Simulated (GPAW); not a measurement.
The Zn K edge of atom 1 in TiZnO3 (R-3), with 3 O at 2.05 Å and 3 O at 2.26 Å (distorted octahedral, site symmetry 3), was computed in 2 ways: full core hole (charged cell) and no core hole. Program and functional: GPAW, LDA, Gaussian full width 1.67 eV up to 4 eV, rising linearly to 3.5 eV at 25 eV; cells of 10 atoms.

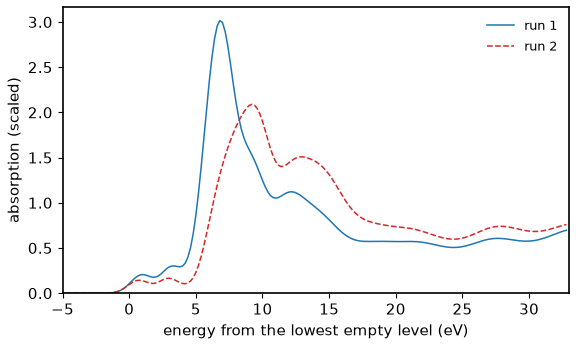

Each run is counted from its own lowest empty level or Fermi level and scaled to a mean of 1 over its first 20 eV.

Question: Which run is which?

Run 1: full core hole (charged cell) (area from −2 to 6 eV 3.0, main maxima 6.8 eV (3.02) and 12.2 eV (1.12)). Run 2: no core hole (area from −2 to 6 eV 1.2, main maxima 3.0 eV (0.16), 9.2 eV (2.09), 13.0 eV (1.51) and 27.8 eV (0.74)). With each curve scaled to its own mean, the area from −2 to 6 eV with the hole is 3.0 against 1.2, and the centre of weight from −1 to 20 eV moves by -1.7 eV: the hole pulls the absorber's empty states down.

Measured cost of the runs behind these results (GPAW, LDA, TiZnO3, 10 atoms, cutoff 500 eV), all on 4 MPI ranks of Intel Xeon 6975P-C (Granite Rapids), shared host:

| run | k-mesh | spectrum's k-mesh | empty bands | core hole | wall time |
| --- | --- | --- | --- | --- | --- |
| SCF | 6×6×6 | – | – | – | 82 s |
| core-level spectrum | 6×6×6 | 5×5×5 | 77 | – | 2.4 min |
| core-level spectrum | 5×5×5 | 5×5×5 | 77 | FCH | 1.8 min |

[Hosts, paths, dates, database ids (printed as entryN), source tags and the programs' standing remarks are cut or masked in the printed files.]

[Lists of maxima count a maximum above −3 eV only where it reaches 4 % of the highest in the window and stands out from its surroundings by 2 % of it (1.5 % where it reaches 55 %); shoulders and weaker maxima are passed over, and of the rest the first, up to two pre-edge ones and the few strongest are named.]
